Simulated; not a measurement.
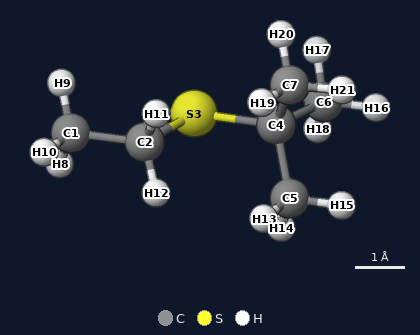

Figure 1. The input geometry (ball-and-stick view, seen at a tilt; atoms are numbered from 1 in the order of the input).

Geometry relaxation, with input and output: C₆H₁₄S

C₆H₁₄S, computed with RKS PBE-D4/def2-SVP.

The geometry: force-field start. Figures and captions count atoms from 1; the log counts them from 0 in places.

**The input**
```yaml
crystal:
  periodic: [false, false, false]
  atoms:
    - {symbol: C, position_ang: [1.617900, -2.100200, -1.940500]}
    - {symbol: C, position_ang: [1.139200, -0.820300, -1.180600]}
    - {symbol: S, position_ang: [-0.365200, -1.201800, -0.197400]}
    - {symbol: C, position_ang: [-0.595600, 0.422000, 0.652100]}
    - {symbol: C, position_ang: [-0.968400, 1.501700, -0.389000]}
    - {symbol: C, position_ang: [-1.913300, 0.204600, 1.530900]}
    - {symbol: C, position_ang: [0.533900, 0.821200, 1.553600]}
    - {symbol: H, position_ang: [0.822300, -2.376600, -2.643100]}
    - {symbol: H, position_ang: [1.831000, -2.863800, -1.237900]}
    - {symbol: H, position_ang: [2.458800, -1.829000, -2.530400]}
    - {symbol: H, position_ang: [1.953000, -0.503200, -0.508400]}
    - {symbol: H, position_ang: [0.937700, -0.007800, -1.870800]}
    - {symbol: H, position_ang: [-0.140800, 1.792700, -0.987300]}
    - {symbol: H, position_ang: [-1.804100, 1.229400, -1.035000]}
    - {symbol: H, position_ang: [-1.288100, 2.415600, 0.135100]}
    - {symbol: H, position_ang: [-2.174100, 1.141800, 2.086400]}
    - {symbol: H, position_ang: [-1.733300, -0.558600, 2.288200]}
    - {symbol: H, position_ang: [-2.797000, -0.082900, 0.950100]}
    - {symbol: H, position_ang: [1.404000, 1.059700, 0.977000]}
    - {symbol: H, position_ang: [0.727900, 0.047700, 2.274200]}
    - {symbol: H, position_ang: [0.229900, 1.718400, 2.120000]}
basis:
  gaussian: {orbitals: def2-SVP}
hamiltonian: {xc: pbe, dispersion: d4}
relax: {f_tol: 0.03, max_steps: 200}
```

Run on 2 CPU threads and a GPU, shared host.

Launched with:
```bash
dft run in.yaml --threads 2 --pin off --events-out ev --progress --plain --max-ram 22528MiB --backend cuda --devices 0, --max-vram 18GiB
```

**What the program printed**
```
Functional definition: PBE
  name "PBE"
  cite "Perdew, Burke & Ernzerhof, Phys. Rev. Lett. 77, 3865 (1996) doi:10.1103/PhysRevLett.77.3865"
  parent pbe
  parameter kappa = 0.804
  parameter beta = 0.06672455060314922
  exchange = pbe_x(kappa = kappa, mu = beta*pi^2/3)
  correlation = pbe_c(beta = beta)
1965 factors; their error is unknown
mean field evaluation 1: about -17243.4724 eV, gradient 9.0e1 eV
mean field evaluation 2: about -17213.7069 eV, gradient 1.4e2 eV
mean field evaluation 4: about -17263.7293 eV, gradient 1.0e1 eV
mean field evaluation 8: about -17263.9885 eV, gradient 2.2e-1 eV
mean field evaluation 16: about -17263.8987 eV, gradient 2.4e-3 eV
mean field -17263.89874520 eV, -634.4365769954 hartree, gradient 1.7e-5 eV, S^2 0.000000; 0 other end points of the search recorded, 0 dependent functions left out
the calculation of the forces begins
reference -17263.89878673 eV, -634.4365785215 hartree; 33, 33 occupied and 139, 139 virtual orbitals, 1965 factors
relax step   1: F+E_penalty+E_count = -17264.41914376 eV  Δ(F+E_penalty+E_count) = +0.000e0 eV  max|allowed force component| = 2.871e0 eV/Å  Δτ_max = 0.0000 Å  (31 SCF iters, accepted)
these checks for a lower state are left out or cut short: starts, cluster_reference, orbital_swaps, neighbouring_geometries, increment
1965 factors; their error is unknown
mean field -17264.23734190 eV, -634.4490201946 hartree, gradient 2.1e-5 eV, S^2 0.000000; 0 other end points of the search recorded, 0 dependent functions left out
the calculation of the forces begins
reference -17264.23738368 eV, -634.4490217299 hartree; 33, 33 occupied and 139, 139 virtual orbitals, 1965 factors
relax step   2: F+E_penalty+E_count = -17264.75532313 eV  Δ(F+E_penalty+E_count) = -3.362e-1 eV  max|allowed force component| = 9.328e-1 eV/Å  Δτ_max = 0.0820 Å  (29 SCF iters, accepted)
these checks for a lower state are left out or cut short: starts, cluster_reference, orbital_swaps, neighbouring_geometries, increment
1965 factors; their error is unknown
mean field evaluation 32: about -17264.2811 eV, gradient 2.5e-4 eV
mean field -17264.28112707 eV, -634.4506292696 hartree, gradient 2.3e-5 eV, S^2 0.000000; 0 other end points of the search recorded, 0 dependent functions left out
the calculation of the forces begins
reference -17264.28116860 eV, -634.4506307960 hartree; 33, 33 occupied and 139, 139 virtual orbitals, 1965 factors
relax step   3: F+E_penalty+E_count = -17264.79917881 eV  Δ(F+E_penalty+E_count) = -4.386e-2 eV  max|allowed force component| = 2.213e-1 eV/Å  Δτ_max = 0.1253 Å  (29 SCF iters, accepted)
these checks for a lower state are left out or cut short: starts, cluster_reference, orbital_swaps, neighbouring_geometries, increment
1965 factors; their error is unknown
mean field -17264.28349435 eV, -634.4507162656 hartree, gradient 2.5e-5 eV, S^2 0.000000; 0 other end points of the search recorded, 0 dependent functions left out
the calculation of the forces begins
reference -17264.28353591 eV, -634.4507177932 hartree; 33, 33 occupied and 139, 139 virtual orbitals, 1965 factors
relax step   4: F+E_penalty+E_count = -17264.80085467 eV  Δ(F+E_penalty+E_count) = -1.676e-3 eV  max|allowed force component| = 2.643e-1 eV/Å  Δτ_max = 0.0399 Å  (31 SCF iters, accepted)
these checks for a lower state are left out or cut short: starts, cluster_reference, orbital_swaps, neighbouring_geometries, increment
1965 factors; their error is unknown
mean field -17264.28780121 eV, -634.4508745399 hartree, gradient 2.4e-5 eV, S^2 0.000000; 0 other end points of the search recorded, 0 dependent functions left out
the calculation of the forces begins
reference -17264.28784275 eV, -634.4508760666 hartree; 33, 33 occupied and 139, 139 virtual orbitals, 1965 factors
relax step   5: F+E_penalty+E_count = -17264.80620801 eV  Δ(F+E_penalty+E_count) = -5.353e-3 eV  max|allowed force component| = 5.236e-2 eV/Å  Δτ_max = 0.0335 Å  (31 SCF iters, accepted)
these checks for a lower state are left out or cut short: starts, cluster_reference, orbital_swaps, neighbouring_geometries, increment
1965 factors; their error is unknown
mean field -17264.28793627 eV, -634.4508795034 hartree, gradient 2.4e-5 eV, S^2 0.000000; 0 other end points of the search recorded, 0 dependent functions left out
the calculation of the forces begins
reference -17264.28797781 eV, -634.4508810299 hartree; 33, 33 occupied and 139, 139 virtual orbitals, 1965 factors
relax step   6: F+E_penalty+E_count = -17264.80651123 eV  Δ(F+E_penalty+E_count) = -3.032e-4 eV  max|allowed force component| = 9.510e-3 eV/Å  Δτ_max = 0.0111 Å  (32 SCF iters, accepted)
1965 factors; their error is unknown
mean field evaluation 64: about -17264.3785 eV, gradient 1.0e0 eV
```

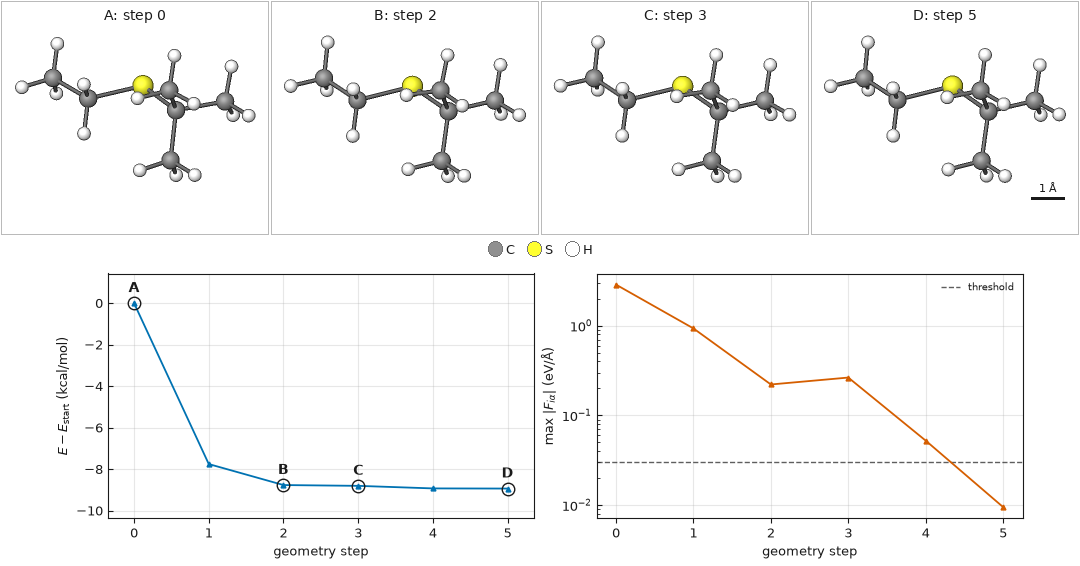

Figure 2. Frames of the relaxation (ball-and-stick view, seen at a tilt) above the curves, on which the letters mark them (the first geometry is step 0 here and step 1 in the log).

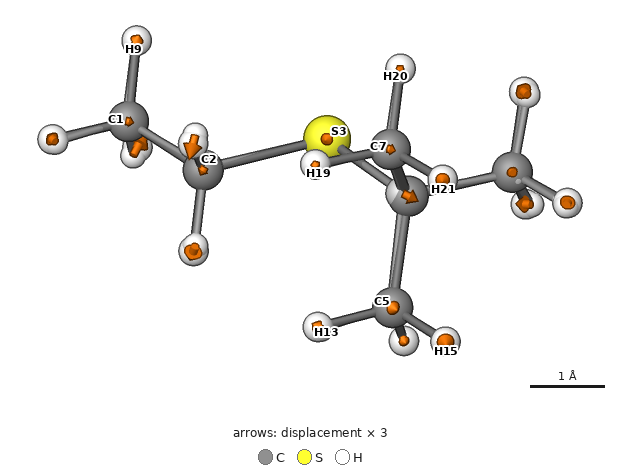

Figure 3. Start (faint) and end (solid) with the displacements as orange arrows, magnified 3 times (ball-and-stick view, seen at a tilt). The two geometries are laid on each other by the best rigid fit. The largest move after the best rigid fit is that of H8, 0.14 Å. By element the largest moves are H 0.14 Å, C 0.08 Å, S 0.05 Å. Distances before and after: C4–C6 1.599 → 1.537 Å, C1–H10 1.062 → 1.109 Å, C7–H19 1.071 → 1.109 Å, C1–C2 1.564 → 1.527 Å. Among the angles that change: H8–C1–H9 112.9° → 107.8°, C5–C4–C6 105.5° → 110.3°, C2–C1–H8 107.2° → 111.2°. Over 5 geometry steps the energy falls by 8.93 kcal/mol. The largest force component goes from 2.9 to 0.0095 eV/Å. (Atoms are counted from 1 in the order of the input.)

```
mean field -17264.28793627 eV, -634.4508795034 hartree, gradient 2.8e-5 eV, S^2 0.000000; 1 other end points of the search recorded, 0 dependent functions left out
the calculation of the forces begins
reference -17264.28797781 eV, -634.4508810299 hartree; 33, 33 occupied and 139, 139 virtual orbitals, 1965 factors
Total energy: -17264.80655277 eV, -634.4699383080 hartree
Atom 0 at     1.584305    -2.083721    -1.919340 Å, force    -0.000781     0.008516    -0.001883 eV/Å
Atom 1 at     1.138662    -0.800306    -1.221770 Å, force    -0.008999    -0.005604     0.004130 eV/Å
Atom 2 at    -0.328686    -1.163864    -0.187795 Å, force     0.002153     0.000316     0.002566 eV/Å
Atom 3 at    -0.668837     0.457756     0.671927 Å, force    -0.003746     0.006219    -0.000385 eV/Å
Atom 4 at    -0.964786     1.560799    -0.351959 Å, force    -0.003503    -0.006659    -0.002387 eV/Å
Atom 5 at    -1.918551     0.164736     1.516868 Å, force     0.007660     0.003850    -0.008998 eV/Å
Atom 6 at     0.506726     0.844777     1.577882 Å, force     0.002655    -0.000707     0.009510 eV/Å
Atom 7 at     0.779825    -2.489949    -2.565542 Å, force    -0.001002    -0.000989     0.000225 eV/Å
Atom 8 at     1.853935    -2.866568    -1.182042 Å, force     0.002508    -0.004597    -0.001242 eV/Å
Atom 9 at     2.470463    -1.891612    -2.557866 Å, force     0.000469    -0.001501     0.000524 eV/Å
Atom 10 at     1.954750    -0.404732    -0.581312 Å, force     0.003983     0.002192    -0.003276 eV/Å
Atom 11 at     0.885656    -0.019712    -1.969748 Å, force     0.004983     0.000535    -0.001741 eV/Å
Atom 12 at    -0.080798     1.787659    -0.981419 Å, force    -0.000980    -0.000164     0.002647 eV/Å
Atom 13 at    -1.798775     1.267603    -1.019789 Å, force     0.000369     0.003394    -0.001382 eV/Å
Atom 14 at    -1.247227     2.500944     0.169377 Å, force    -0.000083    -0.000952    -0.001356 eV/Å
Atom 15 at    -2.213562     1.073723     2.081639 Å, force    -0.000718    -0.000132     0.002257 eV/Å
Atom 16 at    -1.727345    -0.647818     2.246595 Å, force    -0.001255    -0.001063     0.001447 eV/Å
Atom 17 at    -2.772448    -0.137120     0.877339 Å, force    -0.000718    -0.000000     0.001957 eV/Å
Atom 18 at     1.428406     1.046978     0.995590 Å, force    -0.003941    -0.001499     0.000195 eV/Å
Atom 19 at     0.727714     0.039466     2.305907 Å, force     0.001274     0.002775    -0.001061 eV/Å
Atom 20 at     0.266273     1.771558     2.142660 Å, force    -0.000329    -0.003932    -0.001746 eV/Å
Dipole moment:     0.142540     0.260314    -0.017978 e Å
```

**Trajectory as extended XYZ (Å, eV, eV/Å), 6 frames, from step=1 to step=6**
```
21
Properties=species:S:1:pos:R:3:forces:R:3 step=1 energy=-17264.41914
C     1.6179   -2.1002   -1.9405   -1.9901   2.2064   0.1369
C     1.1392   -0.8203   -1.1806    0.3627  -1.4320   0.1787
S    -0.3652   -1.2018   -0.1974    0.4634   0.0357  -0.0430
C    -0.5956    0.4220    0.6521   -2.8707   0.0102  -0.0763
C    -0.9684    1.5017   -0.3890   -0.4536  -0.1075   1.3119
C    -1.9133    0.2046    1.5309    1.0158   0.6741  -0.1437
C     0.5339    0.8212    1.5536   -0.8909   0.5503   0.0647
H     0.8223   -2.3766   -2.6431   -0.2502  -0.4940  -0.1353
H     1.8310   -2.8638   -1.2379    0.3888  -1.4044   0.9062
H     2.4588   -1.8290   -2.5304    1.4923   0.1880  -0.7810
H     1.9530   -0.5032   -0.5084    0.1031   0.1597   0.2389
H     0.9377   -0.0078   -1.8708   -0.1899   0.5608  -0.5626
H    -0.1408    1.7927   -0.9873    1.3451   0.3464  -1.0668
H    -1.8041    1.2294   -1.0350   -0.3126  -0.4503  -0.2883
H    -1.2881    2.4156    0.1351   -0.0469   0.3204   0.2696
H    -2.1741    1.1418    2.0864    0.1939  -0.1540  -0.2630
H    -1.7333   -0.5586    2.2882    0.0786  -0.5345   0.4042
H    -2.7970   -0.0829    0.9501   -0.1596  -0.1416  -0.4057
H     1.4040    1.0597    0.9770    1.2342   0.2473  -0.4801
H     0.7279    0.0477    2.2742    0.4272  -0.8570   0.6715
H     0.2299    1.7184    2.1200    0.0595   0.2761   0.0631
21
Properties=species:S:1:pos:R:3:forces:R:3 step=2 energy=-17264.75532
C     1.6006   -2.0987   -1.9417   -0.7088   0.9328   0.1831
C     1.1593   -0.8216   -1.1865    0.0715  -0.4337  -0.0415
S    -0.3370   -1.1638   -0.1805    0.0012  -0.2733  -0.1332
C    -0.6699    0.4535    0.6667   -0.5964  -0.0014   0.0331
C    -0.9647    1.5542   -0.3715   -0.3576  -0.1186   0.4724
C    -1.9311    0.1696    1.5520    0.5134   0.4056  -0.4324
C     0.5044    0.8422    1.5478   -0.2599   0.2534   0.2768
H     0.7982   -2.4377   -2.6249   -0.0543  -0.1259   0.0480
H     1.8376   -2.8894   -1.2263    0.1634  -0.4610   0.1944
H     2.4732   -1.8604   -2.5602    0.4205  -0.0322  -0.1508
H     1.9737   -0.4775   -0.5181    0.0608   0.0277   0.0028
H     0.9398   -0.0146   -1.9049   -0.0269   0.1858  -0.1505
H    -0.0910    1.7965   -0.9900    0.3014  -0.0127  -0.1906
H    -1.7956    1.2551   -1.0317   -0.0978  -0.0559  -0.1393
H    -1.2634    2.4917    0.1428    0.0016   0.0406   0.0492
H    -2.2031    1.0991    2.1011    0.0053  -0.0941  -0.0614
H    -1.7349   -0.6234    2.2959    0.0674  -0.0984   0.0252
H    -2.7921   -0.1321    0.9278   -0.0720  -0.0369  -0.0442
H     1.3998    1.0679    0.9556    0.3414   0.0385  -0.1297
H     0.7269    0.0451    2.2700    0.1700  -0.2291   0.1671
H     0.2451    1.7549    2.1237    0.0556   0.0889   0.0214
21
Properties=species:S:1:pos:R:3:forces:R:3 step=3 energy=-17264.79918
C     1.5947   -2.0851   -1.9224   -0.0461   0.2213  -0.0068
C     1.1296   -0.7990   -1.2307    0.0281  -0.1293  -0.0346
S    -0.3370   -1.1637   -0.1995   -0.0194  -0.0120   0.0377
C    -0.6694    0.4531    0.6724   -0.2030  -0.0155   0.0356
C    -0.9653    1.5620   -0.3461   -0.0201  -0.0069   0.0342
C    -1.9221    0.1609    1.5245    0.0936   0.0765  -0.0318
C     0.5054    0.8363    1.5782   -0.0489   0.0201   0.0403
H     0.8114   -2.4840   -2.5987   -0.0045  -0.0148   0.0406
H     1.8560   -2.8723   -1.1902   -0.0067  -0.0375   0.0562
H     2.4922   -1.8711   -2.5345    0.0558  -0.0364  -0.0459
H     1.9380   -0.3838   -0.5932    0.0228  -0.0361   0.0126
H     0.8795   -0.0308   -1.9904   -0.0345   0.0363  -0.0267
H    -0.0928    1.7584   -0.9973    0.0514   0.0332  -0.0460
H    -1.8249    1.2971   -0.9916   -0.0075  -0.0419  -0.0178
H    -1.2065    2.5133    0.1759    0.0047  -0.0135   0.0196
H    -2.2274    1.0814    2.0672    0.0117  -0.0295  -0.0119
H    -1.7205   -0.6285    2.2764    0.0068  -0.0118  -0.0134
H    -2.7761   -0.1675    0.8979    0.0290   0.0145  -0.0258
H     1.4440    0.9664    1.0059    0.0413   0.0302  -0.0157
H     0.6754    0.0670    2.3556    0.0316  -0.0444  -0.0045
H     0.2913    1.8006    2.0878    0.0142  -0.0024   0.0041
21
Properties=species:S:1:pos:R:3:forces:R:3 step=4 energy=-17264.80086
C     1.5903   -2.0883   -1.9197   -0.0154   0.0810  -0.0032
C     1.1446   -0.7987   -1.2328   -0.1552  -0.0811   0.0984
S    -0.3411   -1.1589   -0.1939    0.2643   0.0774  -0.1556
C    -0.6736    0.4587    0.6749   -0.0975   0.0066   0.0198
C    -0.9704    1.5677   -0.3436   -0.0020  -0.0271   0.0210
C    -1.9239    0.1606    1.5229    0.0407   0.0398  -0.0203
C     0.5049    0.8424    1.5777   -0.0340   0.0039  -0.0083
H     0.7944   -2.4887   -2.5792   -0.0112  -0.0189   0.0097
H     1.8516   -2.8709   -1.1812   -0.0023  -0.0311   0.0290
H     2.4835   -1.8934   -2.5453    0.0401  -0.0210  -0.0354
H     1.9631   -0.3952   -0.5995   -0.0478  -0.0298   0.0459
H     0.9030   -0.0271   -1.9935   -0.0673   0.0162   0.0226
H    -0.0917    1.7782   -0.9837    0.0297   0.0178  -0.0271
H    -1.8172    1.2903   -1.0007   -0.0116  -0.0191  -0.0123
H    -1.2298    2.5133    0.1796   -0.0031  -0.0056   0.0153
H    -2.2296    1.0733    2.0774    0.0069  -0.0200  -0.0064
H    -1.7263   -0.6423    2.2617    0.0135   0.0032   0.0009
H    -2.7750   -0.1598    0.8881    0.0121   0.0232  -0.0105
H     1.4324    1.0027    0.9940    0.0300   0.0208  -0.0063
H     0.7019    0.0559    2.3306    0.0165  -0.0401   0.0156
H     0.2847    1.7908    2.1132   -0.0064   0.0040   0.0071
21
Properties=species:S:1:pos:R:3:forces:R:3 step=5 energy=-17264.80621
C     1.5868   -2.0852   -1.9191   -0.0239   0.0524  -0.0021
C     1.1397   -0.8007   -1.2238   -0.0346  -0.0071   0.0249
S    -0.3321   -1.1607   -0.1907    0.0356  -0.0209  -0.0265
C    -0.6697    0.4590    0.6718   -0.0266   0.0009   0.0056
C    -0.9674    1.5633   -0.3507   -0.0026  -0.0104   0.0161
C    -1.9184    0.1642    1.5186    0.0140   0.0167  -0.0263
C     0.5065    0.8430    1.5771    0.0012   0.0207   0.0123
H     0.7849   -2.4883   -2.5699   -0.0071  -0.0137  -0.0017
H     1.8516   -2.8672   -1.1806    0.0104  -0.0288   0.0116
H     2.4754   -1.8921   -2.5534    0.0131  -0.0066  -0.0044
H     1.9545   -0.4047   -0.5819    0.0000   0.0026  -0.0044
H     0.8882   -0.0214   -1.9736    0.0064   0.0042   0.0004
H    -0.0857    1.7867   -0.9838    0.0077   0.0050  -0.0049
H    -1.8053    1.2726   -1.0146   -0.0002   0.0008  -0.0029
H    -1.2445    2.5043    0.1720   -0.0003  -0.0017  -0.0024
H    -2.2159    1.0745    2.0804   -0.0008  -0.0089   0.0006
H    -1.7245   -0.6460    2.2501   -0.0012  -0.0007   0.0020
H    -2.7706   -0.1422    0.8789   -0.0069   0.0025   0.0076
H     1.4292    1.0360    0.9940    0.0103   0.0048   0.0010
H     0.7216    0.0409    2.3102    0.0037  -0.0035  -0.0038
H     0.2712    1.7746    2.1363    0.0020  -0.0083  -0.0030
21
Properties=species:S:1:pos:R:3:forces:R:3 step=6 energy=-17264.80651
C     1.5843   -2.0837   -1.9193   -0.0008   0.0085  -0.0019
C     1.1387   -0.8003   -1.2218   -0.0090  -0.0056   0.0041
S    -0.3287   -1.1639   -0.1878    0.0022   0.0003   0.0026
C    -0.6688    0.4578    0.6719   -0.0037   0.0062  -0.0004
C    -0.9648    1.5608   -0.3520   -0.0035  -0.0067  -0.0024
C    -1.9186    0.1647    1.5169    0.0077   0.0039  -0.0090
C     0.5067    0.8448    1.5779    0.0027  -0.0007   0.0095
H     0.7798   -2.4899   -2.5655   -0.0010  -0.0010   0.0002
H     1.8539   -2.8666   -1.1820    0.0025  -0.0046  -0.0012
H     2.4705   -1.8916   -2.5579    0.0005  -0.0015   0.0005
H     1.9547   -0.4047   -0.5813    0.0040   0.0022  -0.0033
H     0.8857   -0.0197   -1.9697    0.0050   0.0005  -0.0017
H    -0.0808    1.7877   -0.9814   -0.0010  -0.0002   0.0026
H    -1.7988    1.2676   -1.0198    0.0004   0.0034  -0.0014
H    -1.2472    2.5009    0.1694   -0.0001  -0.0010  -0.0014
H    -2.2136    1.0737    2.0816   -0.0007  -0.0001   0.0023
H    -1.7273   -0.6478    2.2466   -0.0013  -0.0011   0.0014
H    -2.7724   -0.1371    0.8773   -0.0007   0.0000   0.0020
H     1.4284    1.0470    0.9956   -0.0039  -0.0015   0.0002
H     0.7277    0.0395    2.3059    0.0013   0.0028  -0.0011
H     0.2663    1.7716    2.1427   -0.0003  -0.0039  -0.0017
```

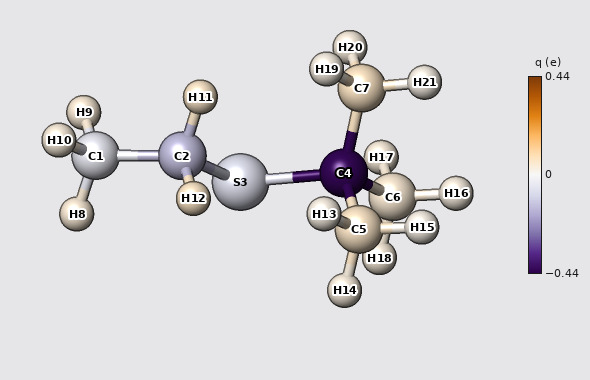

Figure 4. Mulliken charges, as the colour of each atom (ball-and-stick view, seen at a tilt; atoms are numbered from 1 in the order of the input; Mulliken charges depend strongly on the basis). By element: C −0.42 to +0.07, S −0.07 and H +0.02 to +0.06 e.

**Summary**

| quantity | value |
| --- | --- |
| outcome | converged |
| total energy | −17264.8066 eV |
| mean-field energy | −17264.2880 eV |
| dispersion energy | −0.5186 eV |
| SCF solution under orbital rotations | stable |
| largest force (length of the vector) at the end | 0.012 eV/Å |
| dipole moment | 1.43 D |
| wall time | 6.5 s (CPU time 8.4 s) |
| peak memory | 0.86 GiB |

Hardware used: one NVIDIA H100 GPU, with 2 threads of AMD EPYC 7R13. The machine and GPU were shared with other jobs. The program was a development build.
